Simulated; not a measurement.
# I_F (+1) in a 72-atom cell of Rb2SiF6 (Fm-3m), part 2 of 3

Aim: the structure, spin and electronic states of I_F in Rb2SiF6 (Fm-3m) with charge +1. The model is a cell of 72 host atoms with 1 F taken out and 1 I put in.

Plane-wave PAW DFT, LDA; relaxation and single points of a defect supercell at fixed charge in a uniform background.

So far: Set-up; Relaxation, LDA.

## Step 2: Relaxation, LDA (continued)

Level of this step: plane-wave PAW DFT, LDA; relaxation of all atoms of a defect supercell at fixed charge in a uniform background.

Relaxation path:

```csv
step,energy less that of the first step (eV),largest force component (eV/Å)
1,0.0000,50.4266
2,-9.9050,16.7271
3,-14.8125,6.3513
4,-16.2880,2.9442
5,-16.7576,1.1696
6,-16.9606,0.7536
7,-17.0611,0.3813
8,-17.1210,0.2294
9,-17.1171,0.3103
10,-17.1393,0.0570
11,-17.1403,0.0838
12,-17.1409,0.0595
13,-17.1415,0.0233
14,-17.1415,0.0141
```

Relaxation step 9 was tried and not accepted.

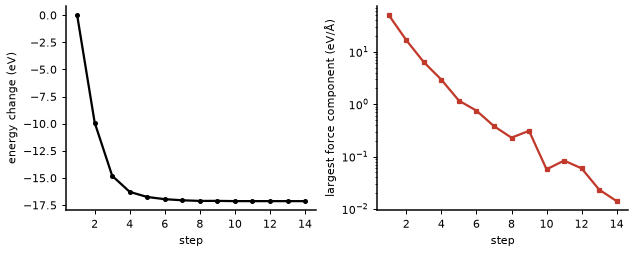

Energy and largest force along the relaxation.

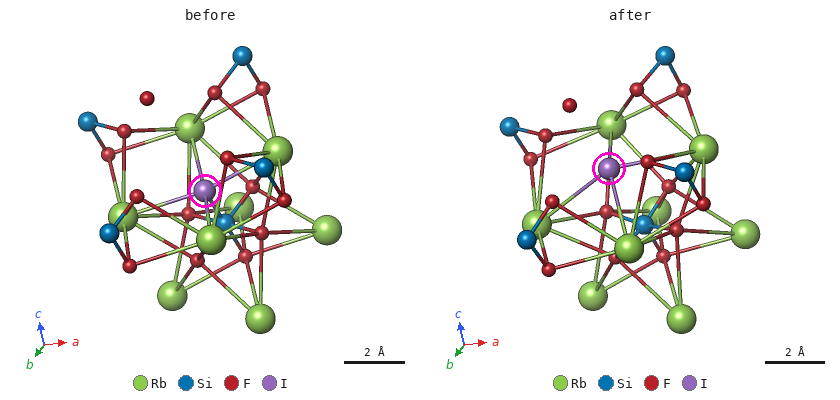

Before and after: the atoms that start within 5 Å of the centre. I15, which moves most, is ringed if it is among them. Bonds to atoms that aren't drawn are left out.

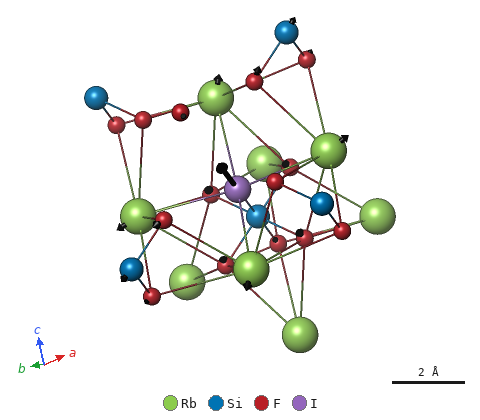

Displacements in the relaxation from the typed sites near the centre, scaled, the mean shift taken out; the longest in the cell stands for 1.32 Å. Bonds to atoms that aren't drawn are left out.

The atoms that moved most (Å, from the sites as typed, ahead of the random displacement, the mean shift of all atoms taken out):

```csv
atom,dx,dy,dz,length
I15,0.000,-0.002,-1.322,1.322
Rb29,0.133,-0.284,-0.029,0.315
Rb10,0.132,0.282,-0.030,0.313
Rb1,-0.132,-0.281,-0.032,0.312
Rb47,-0.133,0.279,-0.028,0.310
F51,0.001,-0.304,-0.037,0.306
F24,-0.001,0.300,-0.034,0.302
F44,0.047,-0.001,-0.281,0.284
```

The largest force component ends at 0.0141 eV/Å, within the tolerance of 0.02 eV/Å. The energy fell by 17.14 eV, counted from the randomly displaced start.

Neighbours of I15 at the end:

```csv
atom,distance (Å)
F17,2.613
F18,2.613
F13,2.885
F16,2.885
Si66,2.939
F44,3.187
F36,3.188
F22,3.236
F52,3.236
```

Among the bonds that opened: F22–I15 2.39 to 3.24 Å; F52–I15 2.39 to 3.24 Å; Si66–I15 1.69 to 2.94 Å.

## Step 3: Levels and charges at this geometry

This run also reports how far each state near the gap is spread, and the spin density at the nuclei.

qp1_M1.point/input.yaml

```yaml
crystal:
  checkpoint: "../qp1_M1.relax.run"
  host: checkpoint
total_charge: 1
basis:
  ecutwfc: 420
  xc_grid: 2
hamiltonian:
  xc: lda
kpoints:
  mp_grid: { grid: [1, 1, 1], shift: [0.25, 0.25, 0.25] }
magnetization:
  spin_polarized: true
  initial_magnetization: 1
  spin_locking: { lock_magnetization: hard }
scf:
  occupations: { method: fixed }
  max_iter: 60
output:
  forces: true
  eigenvalues: true
  charged_corrections:
    epsilon: 2.05
    static_epsilon: 4.75
    defect_position: [0.398113, 0.398113, 0.601887]
  eigenstates: { localisation: true }
  populations: true
  efg: {}
  band_densities: [{ bands: [v1, v1] }, { bands: [c1, c1] }]
  write_density: true
  write_potential: true
  volumetric_format: npy
  elf: true
checkpoint:
  write: "../qp1_M1.point.run"
  compress: false
  write_wavefunctions: false
  write_every: 100000
```

Run with:

```
> dft run input.yaml --threads 4 --pin off --max-ram 6594MiB --backend cpu --events-out ev --progress --plain --runs-dir out
```

Numbers of over 12 decimals in the logs are rounded to 6 here.

The program printed:

```text
[...]
crystal.checkpoint: the structure is that of <dir>, a `relax` run, at its step 14: its result, under lda at a charge of 1 e; 72 atoms read, 1 with a starting moment; this run starts in the magnetic order that was found there; [...]
Rb, I: output.efg is read without spin–orbit coupling, which moves field gradients at and beside such atoms by some per cent and up to a factor of two; PAW files take it under magnetization.noncollinear and magnetization.spin_orbit
[...]
Crystal: 72 atoms, lattice volume = 1078.958 Å³
Basis set: ecut = 420 eV, 21187 PW (Γ), exchange–correlation on 160×160×160 points (8 copies of the dense FFT grid, shifted against one another)
Bands: 333, of which v1, the nominal top of the filled ones, is band 261 counted from 1 (260 counted from 0)
Symmetry: 1 space group operations
[...]
k-points: 1
[...]
Starting moments: Σ|m| = 1 μB on 1 of 72 sites
[...]
SCF iter   1: F=—  HF=-100409.066546 eV  |F-HF|=—  |Δ(HF+E_count)|=         —  Δρ=4.68e-2 (↑4.37e-2 ↓4.68e-2)  dr2=1.10e2  dr2_m=8.06e-1  M=1.000 μB ∫|m|=1.016 μB  β_m=0.30  ethr=3.10e-3  ⟨swp⟩=6.0  Hψ=2595  notcnv=0  defer=138
[...]
SCF iter  13: F=-100364.116984 eV  HF=-100364.116984 eV  |F-HF|=2.39e-9  |Δ(HF+E_count)|=   1.23e-8  Δρ=6.39e-7 (↑6.20e-7 ↓6.39e-7)  dr2=1.75e-8  dr2_m=1.17e-10  M=1.000 μB ∫|m|=1.054 μB  ethr=1.92e-11  ⟨swp⟩=8.0  Hψ=4045  notcnv=0
SCF 1 converged in 13 iterations: F = -100364.116984 eV  dr2 = 1.75e-8
[...]
SCF converged after 13 iterations
Stability checked in part: among states of this total moment the steps that led to this state did not find it unstable. No probe was made; neither looks for a lower state of another moment (fixed_total_moment; see scf.lower_state_search)
Magnetization: 1.0000 μB (261.0000 up, 260.0000 down)
Absolute magnetization: 1.0512 μB (∫|ρ↑−ρ↓|, with the PAW one-centre terms)
[...]
Per-site moments (μB) at R_I (Å): [(0.00515701, 1.083929), (1.2492741018652023e-5, 1.152134), (-1.146304335734584e-5, 0.696539), [... 69 left out ...]
Free energy (F): -100364.116984 eV
[...]
Internal energy: -100364.116984 eV  (E = F + TS)
E sigma→0 (E₀):  -100364.116984 eV
Fermi energy:    3.596425 (↑ 3.362253, ↓ 3.596425) eV
[...]
--- Forces (eV/Å), atoms counted from 1 ---
  atom   1  Rb    -0.00250587    -0.00396875     0.00203024
  atom   2  Rb     0.00197674     0.00224817    -0.00205238
  [... 7 atoms left out ...]
  atom  10  Rb    -0.00044200     0.00049309     0.00163011
  [... 4 atoms left out ...]
  atom  15  I      0.00720984    -0.00054650     0.00694699
  [... 6 atoms left out ...]
  atom  22  F     -0.00091191     0.00174001     0.00297558
  [... 6 atoms left out ...]
  atom  29  Rb    -0.00091253     0.00141857     0.00129194
  [... 6 atoms left out ...]
  atom  36  F      0.00027043    -0.00011666     0.00204916
  [... 7 atoms left out ...]
  atom  44  F      0.00176599     0.00016984     0.00062656
  [... 2 atoms left out ...]
  atom  47  Rb    -0.00281640     0.00509084     0.00288814
  [... 4 atoms left out ...]
  atom  52  F     -0.00078415    -0.00062518     0.00286326
  [... 13 atoms left out ...]
  atom  66  Si     0.00339661    -0.00166555    -0.00715606
  [... 6 atoms left out ...]
  max |Σ_I F_I| component: 1.88e-5 eV/Å
--- PAW observables at the nuclei: V_zz in 10²¹ V/m², potentials from the cell's mean, atoms counted from 1 ---
  atom   1  Rb V_zz =    -1.255059   η = 0.3465   by run symmetry: allowed
            electrostatic potential = -5306.443918 V   contact ρ = 360321.877532 e/Å³   contact ρ_s (e/Å³): all electrons +0.157058, valence +0.158055
  [... 16 lines on atoms farther from the defect left out ...]
  atom  10  Rb V_zz =    -1.251987   η = 0.2909   by run symmetry: allowed
[...]
atom  15  I  V_zz =  +117.314538   η = 0.3687   by run symmetry: allowed
[...]
atom  22  F  V_zz =   +10.868211   η = 0.2662   by run symmetry: allowed
[...]
atom  29  Rb V_zz =    -1.229616   η = 0.4145   by run symmetry: allowed
[...]
atom  36  F  V_zz =   +10.645378   η = 0.3782   by run symmetry: allowed
[...]
atom  44  F  V_zz =   +10.637307   η = 0.3809   by run symmetry: allowed
[...]
atom  47  Rb V_zz =    -1.217071   η = 0.3053   by run symmetry: allowed
[...]
atom  52  F  V_zz =   +10.862314   η = 0.2685   by run symmetry: allowed
[...]
atom  66  Si V_zz =    +3.699619   η = 0.0484   by run symmetry: allowed
[...]
--- Charged-cell corrections in eV (Makov–Payne, q = +1.000 e, ε = 2.050 of the electrons, 4.750 with the ions) ---
[...]
E_corr1          = +0.989022  (monopole, q²α_M/2εL)
  F Makov-Payne    = n/a  (the rows are of the electrons' constant alone; dft place-levels tells what screens the charge)
[...]
--- Band table (eV) ---
[...]
--- Löwdin populations: 72 sites ---
  site symbol       q [e]    m [muB]
     0     Rb      8.1426     0.0052
     1     Rb      8.1334     0.0000
  [... 7 atoms left out ...]
     9     Rb      8.1424     0.0051
  [... 4 atoms left out ...]
    14      I     16.7325     0.8073
  [... 6 atoms left out ...]
    21      F      7.4872    -0.0007
  [... 6 atoms left out ...]
    28     Rb      8.1416     0.0057
  [... 6 atoms left out ...]
    35      F      7.4825     0.0063
  [... 7 atoms left out ...]
    43      F      7.4826     0.0067
  [... 2 atoms left out ...]
    46     Rb      8.1418     0.0058
  [... 4 atoms left out ...]
    51      F      7.4870    -0.0007
  [... 13 atoms left out ...]
    65     Si      2.2647    -0.0040
  [... 6 atoms left out ...]
  spilling = 0.006351 (of n_electrons = 521.000000)
--- Band densities, each state counted as filled ---
  window                                       electrons  max residual (eV)  cut levels
  bands: [v1, v1]                    1.000000 + 1.000000             2.7e-4           0
  bands: [c1, c1]                    1.000000 + 1.000000             3.3e-4           0
```

Run time: 79 s. Hardware: 4 threads of Arm Neoverse V2, shared host; peak memory 3.5 GiB.

From eigenstates.tsv, first k-point; energies on the run's zero. The participation number counts the atoms that a state is spread over, of 72; bands count from 0.

```csv
spin,band,energy (eV),occupation,participation,largest share on,share
down,254,1.635,1.00,16.4,F45,0.11
down,255,1.636,1.00,13.7,F35,0.13
down,256,1.647,1.00,12.9,F58,0.11
down,257,1.667,1.00,11.5,F58,0.12
down,258,3.189,1.00,2.4,I15,0.63
down,259,3.596,1.00,2.0,I15,0.70
down,260,3.950,0.00,2.2,I15,0.66
down,261,9.117,0.00,15.3,Si66,0.20
down,262,9.827,0.00,21.3,Si66,0.17
down,263,10.743,0.00,65.0,F44,0.02
down,264,11.165,0.00,45.0,F44,0.05
up,255,1.636,1.00,10.5,F35,0.15
up,256,1.644,1.00,13.3,F58,0.11
up,257,1.666,1.00,11.5,F58,0.12
up,258,2.989,1.00,2.4,I15,0.63
up,259,3.218,1.00,2.3,I15,0.64
up,260,3.362,1.00,2.0,I15,0.69
up,261,9.082,0.00,13.5,Si66,0.21
up,262,9.793,0.00,24.1,Si66,0.16
up,263,10.734,0.00,65.0,F44,0.03
up,264,11.153,0.00,44.6,F44,0.06
up,265,11.216,0.00,52.1,F70,0.04
```

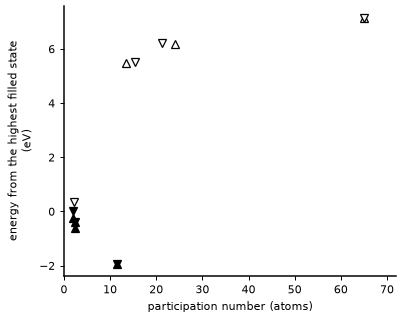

States next to the filling edge at the first k-point: energy against spread. Filled marks are occupied, open marks empty; triangles up and down are the spins.

Under LDA at one point at (¼, ¼, ¼), the highest filled state is spin down, spread over 2 of 72 atoms, and the lowest empty one, 0.35 eV above it, is spin down, spread over 2 of 72 atoms.

Valence electrons by atom (Löwdin), nearest atoms first, with the excess over far atoms of the same element, which can also hold differences between inequivalent host sites (the log counts sites from 0):

```csv
atom,distance from the centre (Å),electrons,excess
I15,1.33,16.732,-
Si66,1.61,2.265,0.043
F44,2.16,7.483,-0.033
F36,2.16,7.482,-0.033
F52,2.20,7.487,-0.029
F22,2.20,7.487,-0.028
Rb47,3.19,8.142,0.013
Rb1,3.19,8.143,0.013
```

The largest moments in the atoms' spheres: I15 0.44, F17 0.06, F18 0.06, F44 0.01, F36 0.01, F42 0.01 μB.

Isotropic hyperfine couplings from the contact spin densities (Fermi contact term with core polarisation, no dipolar part), the largest:

```csv
atom,isotope,distance from the centre (Å),contact spin density (e/Å³),A (MHz)
F17,19F,3.37,0.714,445.4
F18,19F,3.37,0.710,442.5
I15,127I,1.33,-0.367,-48.9
F36,19F,2.16,0.0245,15.3
F44,19F,2.16,0.0227,14.2
F16,19F,3.65,-0.0199,-12.4
F13,19F,3.64,-0.0197,-12.3
Rb1,85Rb,3.19,0.157,10.1
Rb10,85Rb,3.20,0.152,9.7
Rb29,85Rb,3.20,0.150,9.6
```

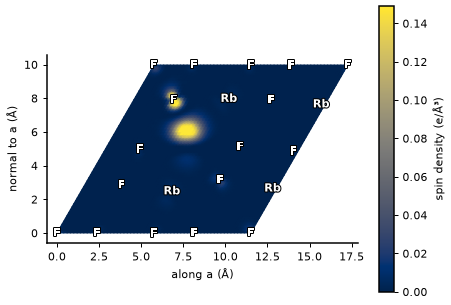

Spin density in the ac plane at fractional y = 0.396, through the centre, with atoms of Rb and F within 0.45 Å of it.

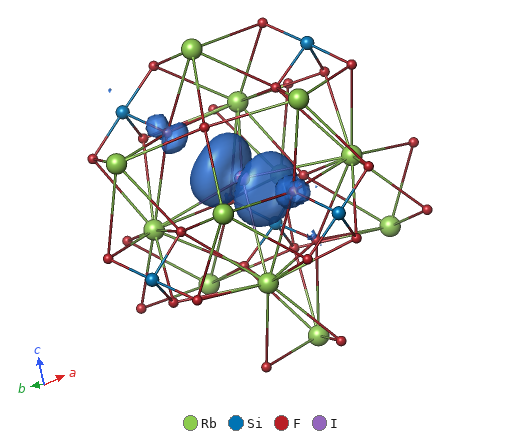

Surface of spin density = 0.028 e/Å³, which holds about 70 % of the integral of its size. Atoms within 5.5 Å of the centre are drawn.

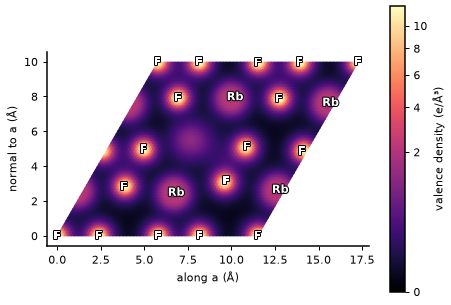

Valence density in the ac plane at fractional y = 0.396, through the centre, with atoms of Rb and F within 0.45 Å of it. It is the smooth field of the valence electrons, not physical close to the nuclei. The colour scale is stretched toward low values.

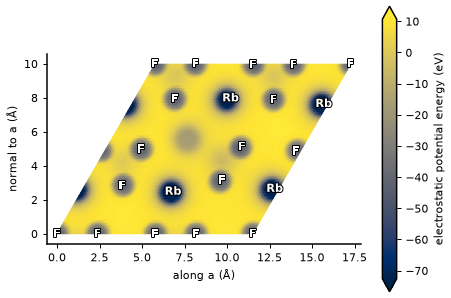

Electrostatic potential energy in the ac plane at fractional y = 0.396, through the centre, with atoms of Rb and F within 0.45 Å of it. With pseudopotentials it is smooth inside the atoms' cores, unlike the true potential.

[end of part 2 of 3]

[Logs are printed without paths, hosts, clocks, repeated set-up lines and the standing remarks that a program may print on its own settings, such as how far it seeks lower states.]

[Hosts, paths, dates, database ids (printed as entryN), source tags and the programs' standing remarks are cut or masked in the printed files.]

[A defect's name tells the site on which it was built; relaxed atoms can leave that site.]

[For some hosts the program warned that the k-mesh of the response run may be too coarse for force constants and the static dielectric constant; such warnings are not shown here.]
